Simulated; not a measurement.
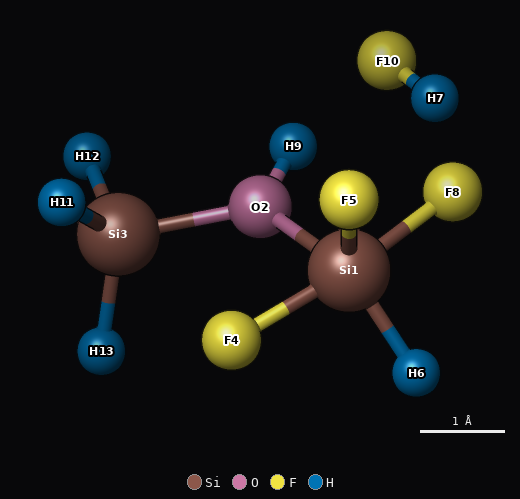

Figure 1. The structure as given in the input (ball-and-stick view, seen at a tilt; atoms are numbered from 1 in the order of the input). Bond lengths as drawn: F–H 0.96 Å, F–Si 1.59 to 1.70 Å, H–O 0.99 Å, H–Si 1.47 to 1.48 Å and O–Si 1.73 to 1.82 Å.

## Single-point calculation, with input and output: Si₂H₆OF₄

The run: single-point calculation of Si₂H₆OF₄. Method and program: RKS PBE0-D4/def2-TZVPP.

The geometry is the product side of a reaction. The reaction was set up to form Si1–F8, H7–F10 and O2–H9 and to break Si1–O2, H7–F8 and H9–F10 (atoms counted from 1 in the order of the input); sticks are drawn by distance alone. The geometry comes from this level: PBE0-D4/def2-TZVP.

Output:
```
Functional definition: PBE0
  name "PBE0"
  cite "Adamo & Barone, J. Chem. Phys. 110, 6158 (1999) doi:10.1063/1.478522"
  cite "Perdew, Burke & Ernzerhof, Phys. Rev. Lett. 77, 3865 (1996) doi:10.1103/PhysRevLett.77.3865"
  parent pbe
  parameter a = 0.25
  parameter kappa = 0.804
  parameter beta = 0.06672455060314922
  exchange = (1 - a)*pbe_x(kappa = kappa, mu = beta*pi^2/3) + a*exact_x
  correlation = pbe_c(beta = beta)
1711 factors; their error is unknown
mean field evaluation 1: about -28754.8087 eV, gradient 6.9e1 eV
mean field evaluation 2: about -28749.1990 eV, gradient 9.4e1 eV
mean field evaluation 4: about -28761.1343 eV, gradient 2.8e0 eV
mean field evaluation 8: about -28761.2275 eV, gradient 4.3e-2 eV
mean field evaluation 16: about -28761.2275 eV, gradient 2.2e-5 eV
mean field -28761.22745545 eV, -1056.9556139276 hartree, gradient 2.2e-5 eV, S^2 0.000000; 0 other end points of the search recorded, 0 dependent functions left out
reference -28761.22748923 eV, -1056.9556151689 hartree; 39, 39 occupied and 284, 284 virtual orbitals, 1711 factors
Total energy: -28761.47060842 eV, -1056.9645496344 hartree
```

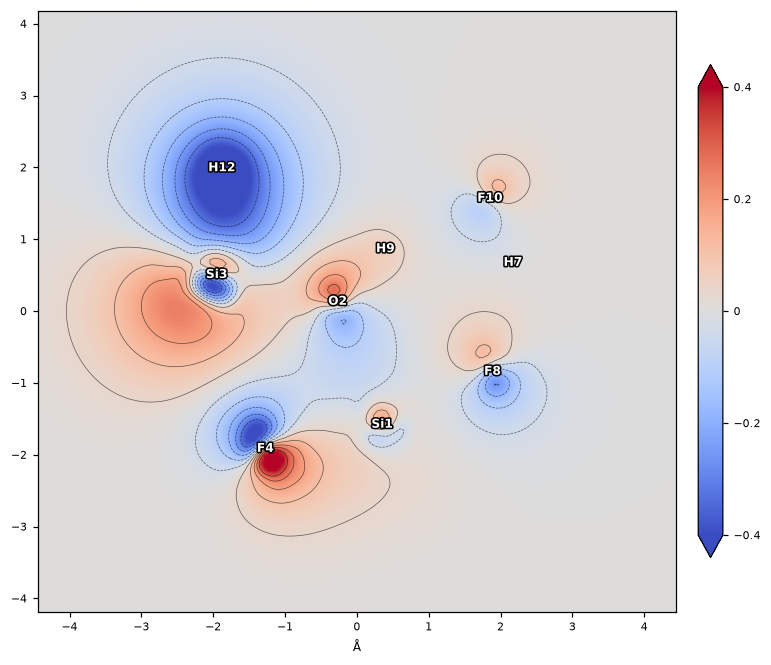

Figure 2. The HOMO−1 on the plane of atoms O2, Si1 and F4 (values in Å⁻³ᐟ²; the overall sign is arbitrary). By Hirshfeld shares it lies mainly on Si3 (35 %), H12 (25 %) and H13 (25 %). Its energy is −10.38 eV.

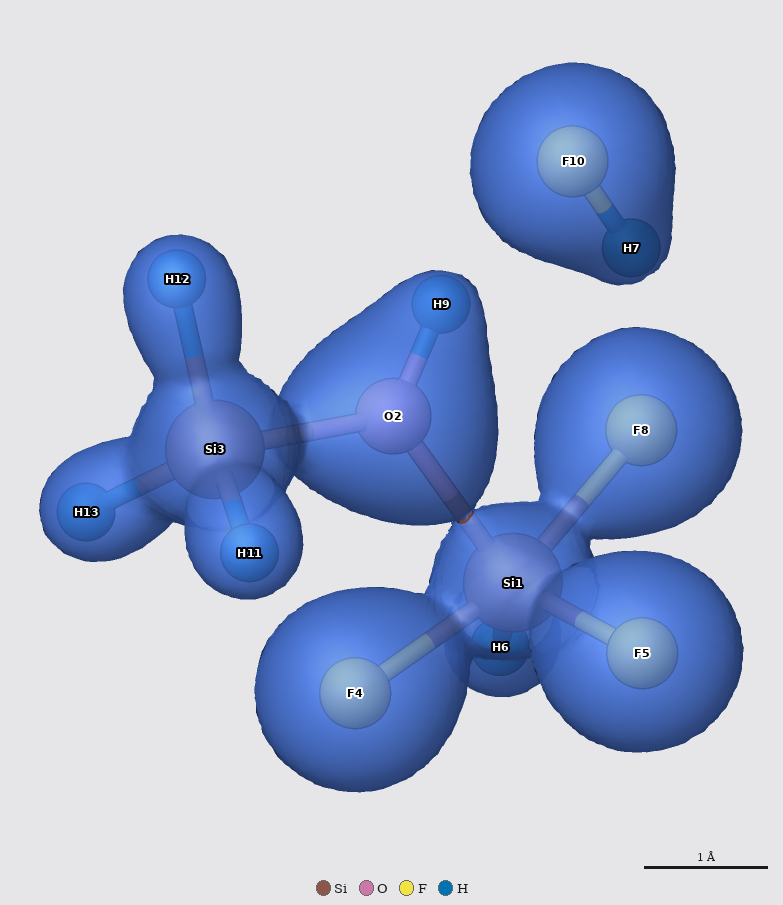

Figure 3. Isosurface of the total electron density at 0.6 e/Å³ (blue), seen at a tilt. At this value the surface falls into two separate pieces. It is pinched off along the F···H (1.55 Å) contacts. On the grid the lowest density along these lines, outside the cores, is 0.39 e/Å³ (F···H, 1.55 Å), 1 e/Å³ (Si–F, 1.59 Å), 0.79 e/Å³ (Si–O, 1.73 Å) and 2.2 e/Å³ (F–H, 0.96 Å).

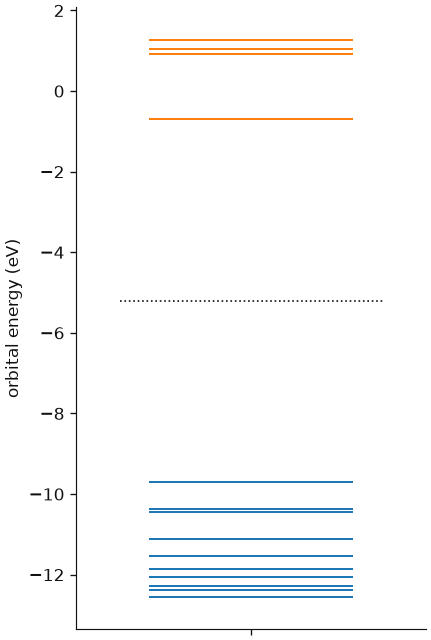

Figure 4. Orbital energies near the frontier; the dotted line parts filled from empty levels, and levels within 0.02 eV of each other stand side by side. Highest filled −9.71 eV, lowest empty −0.70 eV, 9.01 eV apart.

This output came from the following input.

Input:
```yaml
crystal:
  periodic: [false, false, false]
  atoms:
    - {symbol: Si, position_ang: [-0.949012, 0.384023, 1.030319]}
    - {symbol: O, position_ang: [0.244404, -0.210064, -0.203238]}
    - {symbol: Si, position_ang: [0.027458, 0.032353, -1.901176]}
    - {symbol: F, position_ang: [-1.805257, 0.783212, -0.339242]}
    - {symbol: F, position_ang: [-0.643760, 1.883375, 1.461849]}
    - {symbol: H, position_ang: [-2.054890, -0.385330, 1.613940]}
    - {symbol: H, position_ang: [1.571033, -0.781412, 1.839064]}
    - {symbol: F, position_ang: [0.143431, -0.267296, 2.163438]}
    - {symbol: H, position_ang: [1.104195, -0.575566, 0.126856]}
    - {symbol: F, position_ang: [2.229195, -1.031184, 1.191905]}
    - {symbol: H, position_ang: [-0.048532, 1.470489, -2.201445]}
    - {symbol: H, position_ang: [1.298044, -0.537082, -2.412141]}
    - {symbol: H, position_ang: [-1.116211, -0.765621, -2.370130]}
basis:
  gaussian: {orbitals: def2-TZVPP}
hamiltonian: {xc: pbe0, dispersion: d4}
output: {orbitals: {seedname: orbitals}}
```

Run as:
```bash
dft run in.yaml --threads 4 --pin off --events-out ev --progress --plain --max-ram 46080MiB --backend cuda --devices 0, --max-vram 37GiB
```

Summary:

- outcome: converged
- total energy: −28761.4706 eV
- mean-field energy: −28761.2275 eV
- dispersion energy: −0.2431 eV
- SCF solution under orbital rotations: stable
- HOMO: −9.71 eV
- LUMO: −0.70 eV
- hardware: 4 CPU threads and a GPU, shared host
- wall time: 2.3 s (CPU time 2.2 s)
- peak memory: 0.88 GiB

Hardware: one NVIDIA H100 GPU, with 4 threads of AMD EPYC 7R13. The machine and GPU were shared with other jobs. The program was a development build.
